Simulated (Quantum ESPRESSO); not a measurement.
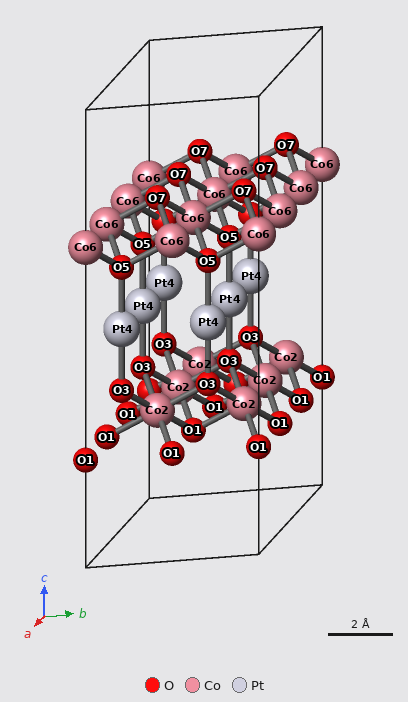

Fig. 1: The structure (ball-and-stick view of the 3 × 2 repeat of the cell, with the vacuum cut short, seen slightly off an axis; atoms are numbered from 1 in the order of the input). An atom can appear more than once, as a periodic image. Near neighbours in the periodic cell (some may lie outside the picture): O has 3 Co at 1.90 Å; Co has 6 O at 1.90 Å; O has 3 Co at 1.90 Å and 1 Pt at 2.00 Å; Pt has 2 O at 2.00 Å.

Run report: Co₂PtO₄, workfunction calculation (part 1 of 2)

Co₂PtO₄ (slab, 7 atoms in the cell), computed with Kohn-Sham DFT of a periodic cell, PBE with D3, SG15 PBE 1.2, spin-polarised (Quantum ESPRESSO 7.5).

The structure derives from a Materials Project entry.

### Input
```
&CONTROL
  calculation = 'scf'
  prefix = 'pwscf'
  outdir = './tmp'
  pseudo_dir = './pseudo'
  tprnfor = .true.
  disk_io = 'low'
  tefield = .true.
  dipfield = .true.
/
&SYSTEM
  ibrav = 0
  celldm(1) = 8
  nat = 7
  ntyp = 3
  ecutwfc = 88
  nbnd = 53
  occupations = 'smearing'
  smearing = 'mv'
  degauss = 0.00999582
  nspin = 2
  starting_magnetization(1) = 0
  starting_magnetization(2) = 0.1176
  starting_magnetization(3) = 0
  vdw_corr = 'grimme-d3'
  dftd3_version = 3
  edir = 3
  emaxpos = 0.9782
  eopreg = 0.0437
  eamp = 0
/
&ELECTRONS
  conv_thr = 1d-05
  electron_maxstep = 150
  mixing_beta = 0.3
  mixing_mode = 'local-TF'
/
ATOMIC_SPECIES
O     15.9990 O_ONCV_PBE-1.2.upf
Co    58.9332 Co_ONCV_PBE-1.2.upf
Pt   195.0840 Pt_ONCV_PBE-1.2.upf
CELL_PARAMETERS alat
  0.6672008394230   0.0000000000000   0.0000000000000
 -0.3336004197247   0.5778128763742   0.0000000000000
  0.0000000000000   0.0000000000000   5.4043361871858
ATOMIC_POSITIONS crystal
O      0.0000000000    0.0000000000    0.3278142182
Co     0.3333333333    0.6666666667    0.3701989202
O      0.6666666667    0.3333333333    0.4125836222
Pt     0.6666666667    0.3333333333    0.5000000000
O      0.6666666667    0.3333333333    0.5874163778
Co     0.0000000000    0.0000000000    0.6298010798
O      0.3333333333    0.6666666667    0.6721857818
K_POINTS automatic
11 11 1 0 0 0
```

### File pp_density.in
```
&INPUTPP
  prefix = 'pwscf'
  outdir = './tmp'
  filplot = 'density.dat'
  plot_num = 0
/
&PLOT
  nfile = 1
  filepp(1) = 'density.dat'
  iflag = 3
  output_format = 6
  fileout = 'density.cube'
/
```

### File pp_potential.in
```
&INPUTPP
  prefix = 'pwscf'
  outdir = './tmp'
  filplot = 'potential.dat'
  plot_num = 11
/
&PLOT
  nfile = 1
  filepp(1) = 'potential.dat'
  iflag = 3
  output_format = 6
  fileout = 'potential.cube'
/
```

### File pp_spin.in
```
&INPUTPP
  prefix = 'pwscf'
  outdir = './tmp'
  filplot = 'spin.dat'
  plot_num = 6
/
&PLOT
  nfile = 1
  filepp(1) = 'spin.dat'
  iflag = 3
  output_format = 6
  fileout = 'spin.cube'
/
```

### File pp_elf.in
```
&INPUTPP
  prefix = 'pwscf'
  outdir = './tmp'
  filplot = 'elf.dat'
  plot_num = 8
/
&PLOT
  nfile = 1
  filepp(1) = 'elf.dat'
  iflag = 3
  output_format = 6
  fileout = 'elf.cube'
/
```

Hardware: 2 threads of Arm Neoverse V1, 24 GiB of memory available, shared host.

Launch command:
```bash
OMP_NUM_THREADS=1 mpirun -n 2 pw.x -nk 2 -in pw.in > pw.out
OMP_NUM_THREADS=1 mpirun -n 1 pp.x -in pp_density.in > pp_density.out
OMP_NUM_THREADS=1 mpirun -n 1 pp.x -in pp_potential.in > pp_potential.out
OMP_NUM_THREADS=1 mpirun -n 1 pp.x -in pp_spin.in > pp_spin.out
OMP_NUM_THREADS=1 mpirun -n 1 pp.x -in pp_elf.in > pp_elf.out
```

### The program's output
```
This program is part of the open-source Quantum ESPRESSO suite
     for quantum simulation of materials; please cite
         "P. Giannozzi et al., J. Phys.:Condens. Matter 21 395502 (2009);
         "P. Giannozzi et al., J. Phys.:Condens. Matter 29 465901 (2017);
         "P. Giannozzi et al., J. Chem. Phys. 152 154105 (2020);
          URL
     in publications or presentations arising from this work. More details at

     Presently no symmetry can be used with electric field

     K-points division:     npool     =       2
     Subspace diagonalization in iterative solution of the eigenvalue problem:
     a serial algorithm will be used

     G-vector sticks info
     --------------------
     sticks:   dense  smooth     PW     G-vecs:    dense   smooth      PW
     Sum         685     685    211               118795   118795   20513

     Using Slab Decomposition

     bravais-lattice index     =            0
     lattice parameter (alat)  =       8.0000  a.u.
     unit-cell volume          =    1066.7340 (a.u.)^3
     number of atoms/cell      =            7
     number of atomic types    =            3
     number of electrons       =        76.00
     number of Kohn-Sham states=           53
     kinetic-energy cutoff     =      88.0000  Ry
     charge density cutoff     =     352.0000  Ry
     scf convergence threshold =      1.0E-05
     mixing beta               =       0.3000
     number of iterations used =            8  local-TF  mixing
     Exchange-correlation= PBE
                           (   1   4   3   4   0   0   0)

     celldm(1)=   8.000000  celldm(2)=   0.000000  celldm(3)=   0.000000
     celldm(4)=   0.000000  celldm(5)=   0.000000  celldm(6)=   0.000000

     crystal axes: (cart. coord. in units of alat)
               a(1) = (   0.667201   0.000000   0.000000 )
               a(2) = (  -0.333600   0.577813   0.000000 )
               a(3) = (   0.000000   0.000000   5.404336 )

     reciprocal axes: (cart. coord. in units 2 pi/alat)
               b(1) = (  1.498799  0.865332 -0.000000 )
               b(2) = (  0.000000  1.730664  0.000000 )
               b(3) = (  0.000000 -0.000000  0.185037 )

     PseudoPot. # 1 for O  read from file:
     O_ONCV_PBE-1.2.upf
     Pseudo is Norm-conserving, Zval =  6.0
     Generated using ONCVPSP code by D. R. Hamann
     Using radial grid of  602 points,  4 beta functions with:
                l(1) =   0
                l(2) =   0
                l(3) =   1
                l(4) =   1

     PseudoPot. # 2 for Co read from file:
     Co_ONCV_PBE-1.2.upf
     Pseudo is Norm-conserving, Zval = 17.0
     Generated using ONCVPSP code by D. R. Hamann
     Using radial grid of  602 points,  6 beta functions with:
                l(1) =   0
                l(2) =   0
                l(3) =   1
                l(4) =   1
                l(5) =   2
                l(6) =   2

     PseudoPot. # 3 for Pt read from file:
     Pt_ONCV_PBE-1.2.upf
     Pseudo is Norm-conserving, Zval = 18.0
     Generated using ONCVPSP code by D. R. Hamann
     Using radial grid of  602 points,  8 beta functions with:
                l(1) =   0
                l(2) =   0
                l(3) =   1
                l(4) =   1
                l(5) =   2
                l(6) =   2
                l(7) =   3
                l(8) =   3

     atomic species   valence    mass     pseudopotential
     O                 6.00    15.99900     O ( 1.00)
     Co               17.00    58.93320     Co( 1.00)
     Pt               18.00   195.08400     Pt( 1.00)

     Starting magnetic structure
     atomic species   magnetization
     O               0.000
     Co              0.118
     Pt              0.000

     No symmetry found

   Cartesian axes

     site n.     atom                  positions (alat units)
         1        O      tau(   1) = (   0.0000000   0.0000000   1.7716182  )
         2        Co     tau(   2) = (  -0.0000000   0.3852086   2.0006794  )
         3        O      tau(   3) = (   0.3336004   0.1926043   2.2297406  )
         4        Pt     tau(   4) = (   0.3336004   0.1926043   2.7021681  )
         5        O      tau(   5) = (   0.3336004   0.1926043   3.1745956  )
         6        Co     tau(   6) = (   0.0000000   0.0000000   3.4036568  )
         7        O      tau(   7) = (  -0.0000000   0.3852086   3.6327179  )

     --------------------------------------------
     DFT-D3 Dispersion Correction (3-body terms):
     --------------------------------------------
       Reference C6 values for interpolation:

         atom   Coordination number   C6
         O          0.000            31.01
         O          0.993            25.63
         O          1.989            20.74
         Co         0.000          1065.56
         Co         1.715           373.09
         Co         2.926           296.13
         Co         7.779           236.57
         Pt         0.000           782.29
         Pt         1.919           692.72
         Pt         6.667           673.75

       Values used:

         atom   Coordination number  R0_AB[au]  C6      C8
         O          2.774            2.345     20.74    418.58
         Co         7.454            3.243    236.57  20800.86
         O          3.740            2.345     20.74    418.58
         Pt         6.676            3.168    673.75  70061.90
         O          3.740            2.345     20.74    418.58
         Co         7.454            3.243    236.57  20800.86
         O          2.774            2.345     20.74    418.58

         Molecular C6 ( Ry / a.u.^6 ) =      5503.49

     number of k points=    61  Marzari-Vanderbilt smearing, width (Ry)=  0.0100
                       cart. coord. in units 2pi/alat
        k(    1) = (   0.0000000   0.0000000   0.0000000), wk =   0.0082645
        k(    2) = (   0.0000000   0.1573331   0.0000000), wk =   0.0165289
        k(    3) = (   0.0000000   0.3146662   0.0000000), wk =   0.0165289
        k(    4) = (   0.0000000   0.4719993   0.0000000), wk =   0.0165289
        k(    5) = (   0.0000000   0.6293324   0.0000000), wk =   0.0165289
        k(    6) = (   0.0000000   0.7866655   0.0000000), wk =   0.0165289
        k(    7) = (   0.1362545   0.0786665   0.0000000), wk =   0.0165289
        k(    8) = (   0.1362545   0.2359996   0.0000000), wk =   0.0165289
        k(    9) = (   0.1362545   0.3933327   0.0000000), wk =   0.0165289
        k(   10) = (   0.1362545   0.5506658   0.0000000), wk =   0.0165289
        k(   11) = (   0.1362545   0.7079989   0.0000000), wk =   0.0165289
        k(   12) = (   0.1362545   0.8653320   0.0000000), wk =   0.0165289
        k(   13) = (   0.1362545  -0.7079989   0.0000000), wk =   0.0165289
        k(   14) = (   0.1362545  -0.5506658   0.0000000), wk =   0.0165289
        k(   15) = (   0.1362545  -0.3933327   0.0000000), wk =   0.0165289
        k(   16) = (   0.1362545  -0.2359996   0.0000000), wk =   0.0165289
        k(   17) = (   0.1362545  -0.0786665   0.0000000), wk =   0.0165289
        k(   18) = (   0.2725089   0.1573331   0.0000000), wk =   0.0165289
        k(   19) = (   0.2725089   0.3146662   0.0000000), wk =   0.0165289
        k(   20) = (   0.2725089   0.4719993   0.0000000), wk =   0.0165289
        k(   21) = (   0.2725089   0.6293324   0.0000000), wk =   0.0165289
        k(   22) = (   0.2725089   0.7866655   0.0000000), wk =   0.0165289
        k(   23) = (   0.2725089   0.9439986   0.0000000), wk =   0.0165289
        k(   24) = (   0.2725089  -0.6293324   0.0000000), wk =   0.0165289
        k(   25) = (   0.2725089  -0.4719993   0.0000000), wk =   0.0165289
        k(   26) = (   0.2725089  -0.3146662   0.0000000), wk =   0.0165289
        k(   27) = (   0.2725089  -0.1573331   0.0000000), wk =   0.0165289
        k(   28) = (   0.2725089   0.0000000   0.0000000), wk =   0.0165289
        k(   29) = (   0.4087634   0.2359996   0.0000000), wk =   0.0165289
        k(   30) = (   0.4087634   0.3933327   0.0000000), wk =   0.0165289
        k(   31) = (   0.4087634   0.5506658   0.0000000), wk =   0.0165289
        k(   32) = (   0.4087634   0.7079989   0.0000000), wk =   0.0165289
        k(   33) = (   0.4087634   0.8653320   0.0000000), wk =   0.0165289
        k(   34) = (   0.4087634   1.0226651   0.0000000), wk =   0.0165289
        k(   35) = (   0.4087634  -0.5506658   0.0000000), wk =   0.0165289
        k(   36) = (   0.4087634  -0.3933327   0.0000000), wk =   0.0165289
        k(   37) = (   0.4087634  -0.2359996   0.0000000), wk =   0.0165289
        k(   38) = (   0.4087634  -0.0786665   0.0000000), wk =   0.0165289
        k(   39) = (   0.4087634   0.0786665   0.0000000), wk =   0.0165289
        k(   40) = (   0.5450178   0.3146662   0.0000000), wk =   0.0165289
        k(   41) = (   0.5450178   0.4719993   0.0000000), wk =   0.0165289
        k(   42) = (   0.5450178   0.6293324   0.0000000), wk =   0.0165289
        k(   43) = (   0.5450178   0.7866655   0.0000000), wk =   0.0165289
        k(   44) = (   0.5450178   0.9439986   0.0000000), wk =   0.0165289
        k(   45) = (   0.5450178   1.1013317   0.0000000), wk =   0.0165289
        k(   46) = (   0.5450178  -0.4719993   0.0000000), wk =   0.0165289
        k(   47) = (   0.5450178  -0.3146662   0.0000000), wk =   0.0165289
        k(   48) = (   0.5450178  -0.1573331   0.0000000), wk =   0.0165289
        k(   49) = (   0.5450178   0.0000000   0.0000000), wk =   0.0165289
        k(   50) = (   0.5450178   0.1573331   0.0000000), wk =   0.0165289
        k(   51) = (   0.6812723   0.3933327   0.0000000), wk =   0.0165289
        k(   52) = (   0.6812723   0.5506658   0.0000000), wk =   0.0165289
        k(   53) = (   0.6812723   0.7079989   0.0000000), wk =   0.0165289
        k(   54) = (   0.6812723   0.8653320   0.0000000), wk =   0.0165289
        k(   55) = (   0.6812723   1.0226651   0.0000000), wk =   0.0165289
        k(   56) = (   0.6812723   1.1799982   0.0000000), wk =   0.0165289
        k(   57) = (   0.6812723  -0.3933327   0.0000000), wk =   0.0165289
        k(   58) = (   0.6812723  -0.2359996   0.0000000), wk =   0.0165289
        k(   59) = (   0.6812723  -0.0786665   0.0000000), wk =   0.0165289
        k(   60) = (   0.6812723   0.0786665   0.0000000), wk =   0.0165289
        k(   61) = (   0.6812723   0.2359996   0.0000000), wk =   0.0165289

     Dense  grid:   118795 G-vectors     FFT dimensions: (  32,  32, 270)

     Generating pointlists ...
     new r_m :   0.1849 (alat units)  1.4790 (a.u.) for type    1
     new r_m :   0.1849 (alat units)  1.4790 (a.u.) for type    2
     new r_m :   0.1949 (alat units)  1.5590 (a.u.) for type    3

     Initial potential from superposition of free atoms

     starting charge      75.8944, renormalised to      76.0000

     negative rho (up, down):  6.472E-05 5.354E-05

     Adding external electric field

     Computed dipole along edir(3) :
        Dipole                0.0000 Ry au,          0.0000 Debye
        Dipole field          0.0000 Ry au,

        Potential amp.       -0.0000 Ry
        Total length         41.3453 bohr

     Adding external electric field

     Computed dipole along edir(3) :
        Dipole                0.0000 Ry au,          0.0000 Debye
        Dipole field          0.0000 Ry au,

        Potential amp.       -0.0000 Ry
        Total length         41.3453 bohr

     Starting wfcs are random

     Self-consistent Calculation

     iteration #  1     ecut=    88.00 Ry     beta= 0.30
     Davidson diagonalization with overlap
     ethr =  1.00E-02,  avg # of iterations = 12.0

     negative rho (up, down):  1.685E-04 1.475E-04

     Adding external electric field

     Computed dipole along edir(3) :
        Dipole               -0.0000 Ry au,         -0.0001 Debye
        Dipole field         -0.0000 Ry au,

        Potential amp.        0.0000 Ry
        Total length         41.3453 bohr

     Adding external electric field

     Computed dipole along edir(3) :
        Dipole               -0.0000 Ry au,         -0.0001 Debye
        Dipole field         -0.0000 Ry au,

        Potential amp.        0.0000 Ry
        Total length         41.3453 bohr

     total energy              =    -912.32362770 Ry
     estimated scf accuracy    <       2.54391196 Ry

     total magnetization       =     0.83 Bohr mag/cell
     absolute magnetization    =     1.60 Bohr mag/cell

     iteration #  2     ecut=    88.00 Ry     beta= 0.30
     Davidson diagonalization with overlap
     ethr =  3.35E-03,  avg # of iterations =  1.0

     negative rho (up, down):  2.386E-04 2.124E-04

     Adding external electric field

     Computed dipole along edir(3) :
        Dipole               -0.0000 Ry au,         -0.0001 Debye
        Dipole field         -0.0000 Ry au,

        Potential amp.        0.0000 Ry
        Total length         41.3453 bohr

     Adding external electric field

     Computed dipole along edir(3) :
        Dipole               -0.0000 Ry au,         -0.0001 Debye
        Dipole field         -0.0000 Ry au,

        Potential amp.        0.0000 Ry
        Total length         41.3453 bohr

     total energy              =    -912.30163841 Ry
     estimated scf accuracy    <       0.95260974 Ry

     total magnetization       =     0.46 Bohr mag/cell
     absolute magnetization    =     1.29 Bohr mag/cell

     iteration #  3     ecut=    88.00 Ry     beta= 0.30
     Davidson diagonalization with overlap
     ethr =  1.25E-03,  avg # of iterations =  1.1

     negative rho (up, down):  1.398E-04 1.202E-04

     Adding external electric field

     Computed dipole along edir(3) :
        Dipole                0.0000 Ry au,          0.0000 Debye
        Dipole field          0.0000 Ry au,

        Potential amp.       -0.0000 Ry
        Total length         41.3453 bohr

     Adding external electric field

     Computed dipole along edir(3) :
        Dipole                0.0000 Ry au,          0.0000 Debye
        Dipole field          0.0000 Ry au,

        Potential amp.       -0.0000 Ry
        Total length         41.3453 bohr

     total energy              =    -912.36613180 Ry
     estimated scf accuracy    <       0.07257900 Ry

     total magnetization       =     1.02 Bohr mag/cell
     absolute magnetization    =     1.26 Bohr mag/cell

     iteration #  4     ecut=    88.00 Ry     beta= 0.30
     Davidson diagonalization with overlap
     ethr =  9.55E-05,  avg # of iterations =  4.4

     negative rho (up, down):  6.422E-05 5.727E-05

     Adding external electric field

     Computed dipole along edir(3) :
        Dipole               -0.0000 Ry au,         -0.0001 Debye
        Dipole field         -0.0000 Ry au,

        Potential amp.        0.0000 Ry
        Total length         41.3453 bohr

     Adding external electric field

     Computed dipole along edir(3) :
        Dipole               -0.0000 Ry au,         -0.0001 Debye
        Dipole field         -0.0000 Ry au,

        Potential amp.        0.0000 Ry
        Total length         41.3453 bohr

     total energy              =    -912.37349995 Ry
     estimated scf accuracy    <       0.03402296 Ry

     total magnetization       =     0.93 Bohr mag/cell
     absolute magnetization    =     1.17 Bohr mag/cell

     iteration #  5     ecut=    88.00 Ry     beta= 0.30
     Davidson diagonalization with overlap
     ethr =  4.48E-05,  avg # of iterations =  2.1

     negative rho (up, down):  3.802E-05 3.487E-05

     Adding external electric field
```

The Quantum ESPRESSO run behind this took 19 min (wall time) on 2 MPI ranks of Arm Neoverse V1. The machine was shared, so the time is rough.
